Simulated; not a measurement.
**Quasi-harmonic thermodynamics of CaSe (Fm-3m)**

Wanted: α(T), C_P(T) and B(T) of CaSe in the quasi-harmonic approximation.

Measurements to reproduce:
- heat capacity C_P per formula unit 48.1 J/mol/K near room temperature (given in “High-Throughput Prediction of Finite-Temperature Properties using the Quasi-Harmonic Approximation”, 2016, arXiv:1603.06924)

Method: DFT LDA, scalar-relativistic, plane waves, PAW, in the first sound run; inputs show where later runs differ.

The database entry behind the starting cell differs from later determinations by our own check (0.1 to 0.3 % short, probably kX units), so it need not match the best structure at ambient conditions.

## 1. The starting structure

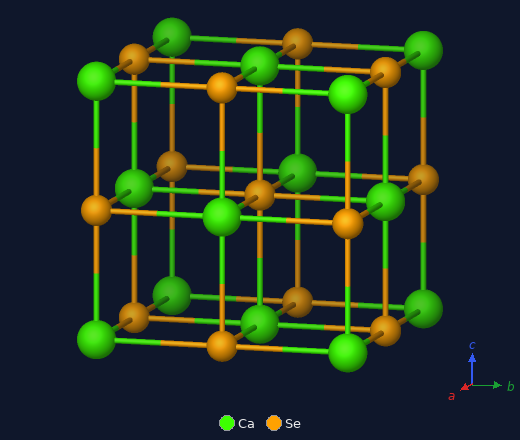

The cell as given, slightly off an axis (calcium green, selenium orange). This picture shows the conventional cell, with its axes. Some periodic images of atoms are drawn too.

## 2. Probe on a coarse mesh

Before spending time, one coarse run tells the gap and the pressure of the starting cell.

File input.yaml:

```yaml
crystal:
  lattice:
    - [0.0, 2.956, 2.956]
    - [2.956, 0.0, 2.956]
    - [2.956, 2.956, 0.0]
  atoms:
    - { symbol: Ca, position: [0.0, 0.0, 0.0] }
    - { symbol: Se, position: [0.5, 0.5, 0.5] }
kpoints:
  mp_grid: { grid: [6, 6, 6] }
hamiltonian:
  xc: lda
scf:
  occupations: { method: gaussian, width: 0.1 }
output:
  forces: true
  stress: true
  eigenvalues: true
```

On the command line:

```console
$ dft run input.yaml --threads 4 --pin off --max-ram 16384MiB --backend cpu --events-out ev --progress --plain --runs-dir out
```

Numbers of over 12 decimals in the logs are rounded to 6 here.

Output:

```text
Engine: dft, x86_64-unknown-linux-gnu
Pseudopotentials: kind: paw
Pseudopotential: Ca, paw, valence charge 10, recommended cutoff 420 eV (normal), Ca.paw
Pseudopotential: Se, paw, valence charge 16, recommended cutoff 420 eV (normal), Se.paw
Functional definition: SPW92
  exchange = slater_x
  correlation = pw_c
Crystal: 2 atoms, lattice volume = 51.659 Å³
Basis set: ecut = 420 eV, 965 PW (Γ)
Bands: 17, of which v1, the nominal top of the filled ones, is band 13 counted from 1 (12 counted from 0)
Symmetry: 48 space group operations
Space group: Fm-3m (ITA 225), of the structure as read, at distance tolerance 3.7e-5 Å
k-points: 16 of 216
Non-local potential: Ca, projectors of the file, l = 0: 3, l = 1: 2, l = 2: 2
Non-local potential: Se, projectors of the file, l = 0: 2, l = 1: 2, l = 2: 3, l = 3: 1
PAW form: soft (Blöchl's): semilocal exchange-correlation on the pseudo side does not see the compensation charge
PAW frozen core: Ca, regenerated for the run's functional, and the local potential with it (the file was generated under x = pbe(κ = 0.804, μ = 0.219515), c = pbe(β = 0.066725))
PAW frozen core: Se, regenerated for the run's functional, and the local potential with it (the file was generated under x = pbe(κ = 0.804, μ = 0.219515), c = pbe(β = 0.066725))
PAW one-centre angular grid: Ca, 110 points (default); XC on 64 Gauss nodes
PAW one-centre angular grid: Se, 590 points (default); XC on 64 Gauss nodes
Initial density: superposition of atomic densities (neutral atoms: chi_scale 0, normalization atom), corrected by the library's trained network
Initial wavefunctions: pseudopotential atomic-orbital guess
Functional: x = slater, c = lda
SCF iter   1: F=—  HF=-7160.060364 eV  |F-HF|=—  |Δ(HF+E_count)|=         —  Δρ=4.73e-3  dr2=6.12e-3  ethr=1.77e-3  ⟨swp⟩=6.4  Hψ=1504  notcnv=0
preconditioner: auto → none  [insulator: Δε(μ)=1.859 eV  Ē_g=8.808 eV  σ=0.100 eV  W_gap=1.00  n_scr=14 (ndim 8)  ℏωp=14.6 eV  f_vac=0.000  D(μ)=0.00/eV (n_scr^D=0)  ε∞_Penn≈3.8]
SCF iter   2: F=—  HF=-7160.059052 eV  |F-HF|=—  |Δ(HF+E_count)|=   1.31e-3  Δρ=2.25e-3  dr2=1.21e-3  ethr=2.35e-5  ⟨swp⟩=2.2  Hψ=525  notcnv=0
SCF iter   3: F=—  HF=-7160.058948 eV  |F-HF|=—  |Δ(HF+E_count)|=   1.04e-4  Δρ=4.55e-4  dr2=9.40e-5  ethr=4.66e-6  ⟨swp⟩=1.9  Hψ=312  notcnv=0
SCF iter   4: F=—  HF=-7160.058917 eV  |F-HF|=—  |Δ(HF+E_count)|=   3.10e-5  Δρ=1.10e-4  dr2=9.57e-6  ethr=3.61e-7  ⟨swp⟩=2.0  Hψ=384  notcnv=0
iter 5 did not close the SCF: its close was put off for the readings that it lacked (scf_convergence_deferred on its scf_iter line)
SCF iter   5: F=-7160.058913 eV  HF=-7160.058913 eV  |F-HF|=7.80e-8  |Δ(HF+E_count)|=   3.60e-6  Δρ=1.51e-5  dr2=8.15e-8  ethr=3.68e-8  ⟨swp⟩=2.0  Hψ=480  notcnv=0
SCF iter   6: F=-7160.058913 eV  HF=-7160.058913 eV  |F-HF|=1.75e-9  |Δ(HF+E_count)|=   3.10e-8  Δρ=4.93e-6  dr2=5.67e-9  ethr=3.13e-10  ⟨swp⟩=2.0  Hψ=1023  notcnv=0
SCF 1 converged in 6 iterations: F = -7160.058913 eV  dr2 = 5.67e-9
  greatest PAW one-centre occupation: 1.000 electrons in one spin orbital (limit 2), on the Se atom at site 1 (counted from 0), in its partial waves of l = 2
SCF converged after 6 iterations
Free energy (F): -7160.058913 eV
Harris-Foulkes:  -7160.058913 eV  (|F-HF|=1.75e-9)
Internal energy: -7160.058913 eV  (E = F + TS)
E sigma→0 (E₀):  -7160.058913 eV
Fermi energy:    7.765894 eV
--- Per-component energies (eV) ---
  E_band       = -518.343011
  E_kinetic    = 398.241552
  E_local      = -3212.848234  (includes V_loc(G=0)·N_el)
  E_nonlocal   = -523.252836
  E_hartree    = 1470.634145
  E_xc         = -240.284017
  E_vxc        = -270.432133  (∫ρ·V_xc dr)
  E_paw        = -2642.615095  (= ΣΔE_a)
  E_vpaw       = 148.678295  (= ΣTr[D̂ρ^β])
  E_aug_tail   = -0.000603  (compensation charges beyond the density's cutoff)
  E_ewald      = -2412.434353
  E_core_change = 2.500528  (= ΣΔE_core)
  E_smearing   = -0.000000  (= −TS)
  E_closure    = 0.000000  (closes the sum)
  Σ components = -7160.058913   (vs F -7160.058913, Δ=0.00e0)
--- Forces (eV/Å), atoms counted from 1 ---
  atom   1  Ca    -0.00000000     0.00000000     0.00000000
  atom   2  Se     0.00000000    -0.00000000     0.00000000
  max |Σ_I F_I| component: 1.64e-29 eV/Å
--- Stress (GPa, compression-positive) ---
       -3.111906       0.000000       0.000000
        0.000000      -3.111906      -0.000000
       -0.000000      -0.000000      -3.111906
  P = ⅓ Tr σ = -3.1119 GPa (-31.119 kbar)
--- Band table (eV; the first three rows and the last of 16) ---
  k-point 0: bands = [... 9 lower, -5.0445, 6.8285, 6.8285, 6.8285, 9.9224, 10.3836, 10.3836, 10.3836]
  k-point 1: bands = [... 9 lower, -4.8834, 5.6024, 6.4279, 6.4279, 10.2861, 10.7422, 10.7422, 11.4574]
  k-point 2: bands = [... 9 lower, -4.5351, 4.0906, 5.8405, 5.8405, 10.6135, 11.5642, 11.5642, 12.7708]
  k-point 15: bands = [... 9 lower, -4.4013, 4.5196, 5.2261, 5.2880, 10.0089, 11.8676, 12.0332, 12.5109]
```

It took 1.6 s on 4 threads of Intel Xeon Platinum 8375C at 2.90GHz (Ice Lake), shared host; peak memory 0.36 GiB.

The column dr2 measures how far the density is from self-consistency, as an energy; F and HF (Harris–Foulkes) agree once it is small.

This step gave:

```yaml
pressure: -3.112 GPa
gap_on_the_k_mesh: 1.875 eV
volume_per_atom: 25.83 Å³
```

The start is under -3.1 GPa at this level and looks like an insulator or semiconductor on this mesh.

## 3. Finding the static equilibrium

Phonons are second derivatives about a minimum, so cell and atoms are relaxed first, inside the symmetry of the start.

input.yaml, the sections that differ from step 2:

```yaml
kpoints:
  mp_grid: { grid: [8, 8, 8] }
scf:
  occupations: { method: gaussian, width: 0.02 }
output:
  forces: true
  stress: true
  eigenvalues: true
  write_density: true
  write_potential: true
  elf: true
  volumetric_format: npy
relax:
  adjacent_minimum: "off"
  f_tol: 0.005
  max_steps: 80
  cell: { stress_tol: 0.05 }
# crystal, hamiltonian: as in step 2
```

Output:

```text
[...]
Crystal: 2 atoms, lattice volume = 51.659 Å³
Basis set: ecut = 420 eV, 965 PW (Γ)
Bands: 17, of which v1, the nominal top of the filled ones, is band 13 counted from 1 (12 counted from 0)
Symmetry: 48 space group operations
[...]
k-points: 29 of 512
[...]
SCF iter   1: F=—  HF=-7160.061411 eV  |F-HF|=—  |Δ(HF+E_count)|=         —  Δρ=4.73e-3  dr2=6.13e-3  ethr=1.77e-3  ⟨swp⟩=7.2  Hψ=2934  notcnv=0
[...]
SCF iter   6: F=-7160.059937 eV  HF=-7160.059937 eV  |F-HF|=2.62e-9  |Δ(HF+E_count)|=   2.13e-8  Δρ=5.30e-6  dr2=6.89e-9  ethr=2.83e-10  ⟨swp⟩=5.1  Hψ=2806  notcnv=0
SCF 1 converged in 6 iterations: F = -7160.059937 eV  dr2 = 6.89e-9
[...]
relax step   1: F+E_penalty+E_count = -7160.05993675 eV  Δ(F+E_penalty+E_count) = +0.000e0 eV  max|allowed force component| = 1.274e-30 eV/Å  Δτ_max = 0.0000 Å  P = -3.122 GPa  Ω = 51.659 Å³  (6 SCF iters, dr2 threshold 1.00e-7 eV, accepted)
Crystal: 2 atoms, lattice volume = 47.372 Å³
Basis set: ecut = 420 eV, 941 PW (Γ)
[...]
iter 1 solved again at ethr=7.56e-5 eV; its pass at ethr=3.10e-3 eV (dr2=1.96e-2 eV) is discarded
[...]
SCF iter   6: F=-7160.086881 eV  HF=-7160.086881 eV  |F-HF|=4.42e-10  |Δ(HF+E_count)|=   4.55e-8  Δρ=1.54e-6  dr2=1.04e-9  ethr=4.21e-10  ⟨swp⟩=4.8  Hψ=2661  notcnv=0
SCF 2 converged in 6 iterations: F = -7160.086881 eV  dr2 = 1.04e-9
relax step   2: F+E_penalty+E_count = -7160.08688073 eV  Δ(F+E_penalty+E_count) = -2.694e-2 eV  max|allowed force component| = 5.259e-31 eV/Å  Δτ_max = 0.0000 Å  P = +1.487 GPa  Ω = 47.372 Å³  energy of the carried Pulay correction = +4.102e-4 eV  (6 SCF iters, dr2 threshold 2.00e-7 eV, accepted)
Crystal: 2 atoms, lattice volume = 48.675 Å³
[...]
SCF iter   5: F=-7160.092071 eV  HF=-7160.092071 eV  |F-HF|=4.13e-9  |Δ(HF+E_count)|=   5.11e-7  Δρ=8.63e-6  dr2=1.38e-8  ethr=7.69e-10  ⟨swp⟩=9.1  Hψ=4264  notcnv=0
SCF 3 converged in 5 iterations: F = -7160.092071 eV  dr2 = 1.38e-8
relax step   3: F+E_penalty+E_count = -7160.09207059 eV  Δ(F+E_penalty+E_count) = -5.190e-3 eV  max|allowed force component| = 4.520e-31 eV/Å  Δτ_max = 0.0000 Å  P = -0.142 GPa  Ω = 48.675 Å³  energy of the carried Pulay correction = +2.818e-4 eV  (5 SCF iters, dr2 threshold 2.00e-7 eV, accepted)
[...]
relax step   4: F+E_penalty+E_count = -7160.09213522 eV  Δ(F+E_penalty+E_count) = -6.463e-5 eV  max|allowed force component| = 9.203e-31 eV/Å  Δτ_max = 0.0000 Å  P = -0.005 GPa  Ω = 48.559 Å³  energy of the carried Pulay correction = +2.931e-4 eV  (4 SCF iters, dr2 threshold 5.01e-8 eV, accepted)
[...]
SCF iter   1: F=—  HF=-7160.091855 eV  |F-HF|=—  |Δ(HF+E_count)|=         —  Δρ=4.14e-5  dr2=1.21e-7  ethr=3.85e-7  ⟨swp⟩=2.3  Hψ=3959  notcnv=0
eigensolver tolerance schedule: the retry pair's looser diagonalisation over-reported the residual by 829.72 of it (diagonalisation noise at 0.11 of the residual, at the tolerance the schedule requests for it); recorded, not acted on — ethr = c·dr2/N_el stays at c = 1.0e-1
[...]
SCF iter   2: F=—  HF=-7160.091854 eV  |F-HF|=—  |Δ(HF+E_count)|=   1.28e-7  Δρ=2.19e-5  dr2=4.88e-8  ethr=4.64e-10  ⟨swp⟩=2.0  Hψ=871  notcnv=0
[...]
SCF iter   5: F=-7160.091855 eV  HF=-7160.091855 eV  |F-HF|=9.09e-13  |Δ(HF+E_count)|=  4.91e-11  Δρ=1.96e-7  dr2=5.52e-12  ethr=1.00e-12  ⟨swp⟩=4.0  Hψ=2346  notcnv=0
SCF 5 converged in 5 iterations: F = -7160.091855 eV  dr2 = 5.52e-12
relax step   5: F+E_penalty+E_count = -7160.09185451 eV  Δ(F+E_penalty+E_count) = +2.807e-4 eV  max|allowed force component| = 8.464e-31 eV/Å  Δτ_max = 0.0000 Å  P = -0.007 GPa  Ω = 48.559 Å³  stress off target by 6.78e-3 GPa  SCF on the basis re-selected at this cell (its energy is not comparable with the rows above)  (5 SCF iters)
basis re-selected at this cell: Δ(F+E_penalty+E_count) = +2.807e-4 eV, ΔP = -0.001 GPa vs the last step (what re-selecting the basis moved, of the pressure what is left beyond the Pulay correction that the steps carried, after the strain that the cell walked since its last selection, with what the two solves' SCF thresholds leave and, on support functions, any second-order correction that the steps lacked; it is no m [...]
SCF converged after 5 iterations
Free energy (F): -7160.091855 eV
[...]
Internal energy: -7160.091855 eV  (E = F + TS)
E sigma→0 (E₀):  -7160.091855 eV
Fermi energy:    8.424694 eV
[...]
--- Stress (GPa, compression-positive) ---
       -0.006782      -0.000000      -0.000000
       -0.000000      -0.006782      -0.000000
       -0.000000      -0.000000      -0.006782
  P = ⅓ Tr σ = -0.0068 GPa (-0.068 kbar)
--- Band table (eV; the first three rows and the last of 29) ---
  k-point 0: bands = [... 9 lower, -4.5289, 7.5670, 7.5670, 7.5670, 11.0083, 11.0904, 11.0904, 11.0904]
  k-point 1: bands = [... 9 lower, -4.4191, 6.7222, 7.2846, 7.2846, 11.0628, 11.3229, 11.3229, 11.9909]
  k-point 2: bands = [... 9 lower, -4.1400, 5.3779, 6.7584, 6.7584, 11.1725, 11.8860, 11.8860, 13.3284]
  k-point 28: bands = [... 9 lower, -3.7646, 5.4153, 5.4153, 5.7160, 11.8761, 11.8761, 12.8477, 13.4152]
--- Relaxed structure (4 steps of the walk, 4 accepted, 1 SCFs on fresh bases) ---
  F+E_penalty+E_count = -7160.09185451 eV   max|allowed force component| = 8.464e-31 eV/Å   (the final SCF, on the basis selected at the relaxed cell)
  cell:  # Å, volume = 48.5588 Å³
    - [0, 2.895649, 2.895649]
    - [2.895649, 0, 2.895649]
    - [2.895649, 2.895649, 0]
  atoms:
    - { symbol: Ca, position: [0, 0, 0] }
    - { symbol: Se, position: [0.5, 0.5, 0.5] }
```

It took 3.3 s on 4 threads; peak memory 0.42 GiB.

The steps of the relaxation:

```csv
step,energy less that of the first step (eV),largest force component (eV/Å),pressure (GPa),volume (Å³)
1,0.0000,0.0000,-3.12,51.66
2,-0.0269,0.0000,1.49,47.37
3,-0.0321,0.0000,-0.14,48.67
4,-0.0322,0.0000,-0.01,48.56
5*,-0.0319,0.0000,-0.01,48.56
```

Relaxation steps marked * repeat the geometry before them on a plane-wave basis chosen anew for their cell, so energy and pressure can jump there.

Forces are held to the 48 operations that the run works with; a distortion that breaks them can't arise in this run.

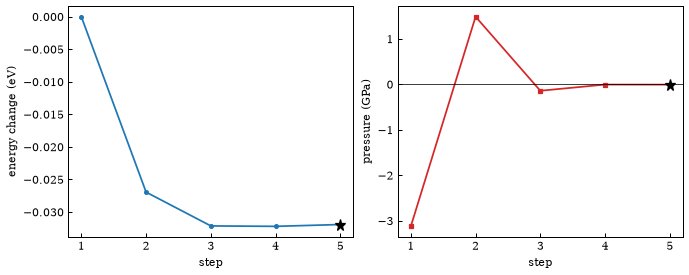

Energy and pressure along the relaxation. Stars mark steps on a basis chosen anew.

```csv
"conventional cell, symmetrised",before,after,change
a (Å),5.912,5.791,-2.0 %
b (Å),5.912,5.791,-2.0 %
c (Å),5.912,5.791,-2.0 %
volume (Å³/atom),25.83,24.28,-6.0 %
```

Final coordinates:

```xyz
2
Lattice="0.0000 2.8956 2.8956 2.8956 0.0000 2.8956 2.8956 2.8956 0.0000" Properties=species:S:1:pos:R:3 pbc="T T T"
Ca    0.0000    0.0000    0.0000
Se    2.8956    2.8956    2.8956
```

Numbers from this step:

```yaml
pressure: -0.006782 GPa
gap_on_the_k_mesh: 1.715 eV
volume_per_atom: 24.28 Å³
```

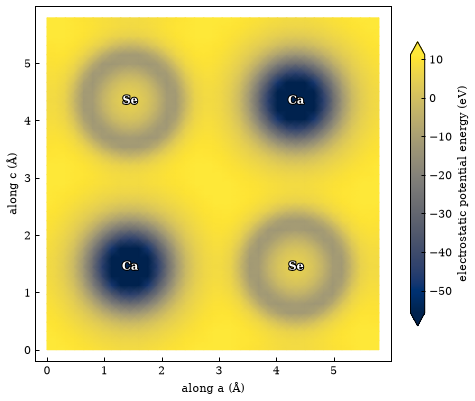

Electrostatic potential energy in the ac plane of the conventional cell at fractional y = 0.000, with atoms of Ca and Se within 0.2 Å of it. With pseudopotentials it is smooth inside the atoms' cores, unlike the true potential. The map starts off the cell's origin, so that atoms lie inside it.

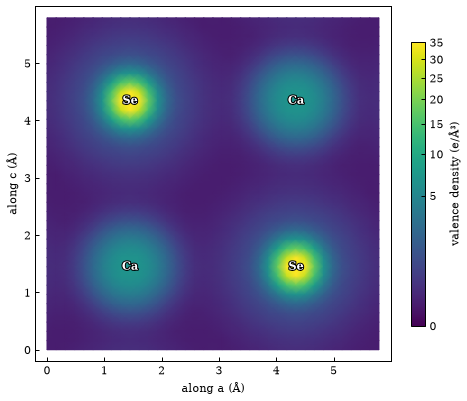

Valence density in the ac plane of the conventional cell at fractional y = 0.000, with atoms of Ca and Se within 0.2 Å of it. It is the smooth field of the valence electrons, not physical close to the nuclei. The map starts off the cell's origin, so that atoms lie inside it. The colour scale is stretched toward low values.

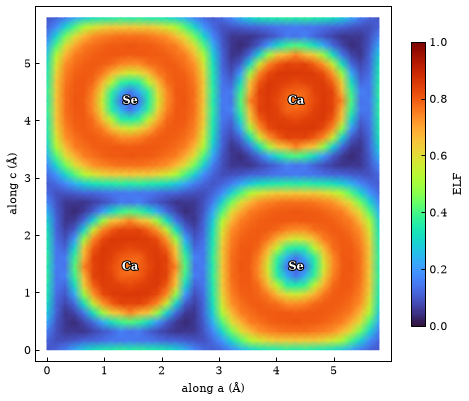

ELF in the ac plane of the conventional cell at fractional y = 0.000, with atoms of Ca and Se within 0.2 Å of it. It is the smooth field of the valence electrons, not physical close to the nuclei. The map starts off the cell's origin, so that atoms lie inside it.

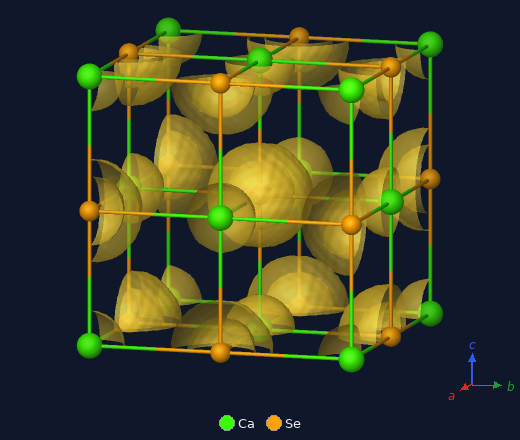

Surface of ELF = 0.78.

The relaxation ends with a pressure of -0.01 GPa.

(Part 1 of 4 ends here.)

[Logs are printed without paths, hosts, clocks, repeated set-up lines and the standing remarks that a program may print on its own settings, such as how far it seeks lower states.]

[Hosts, paths, dates, database ids (printed as entryN), source tags and the programs' standing remarks are cut or masked in the printed files.]

[A step with changed settings may run another functional than the one named; its input shows which.]
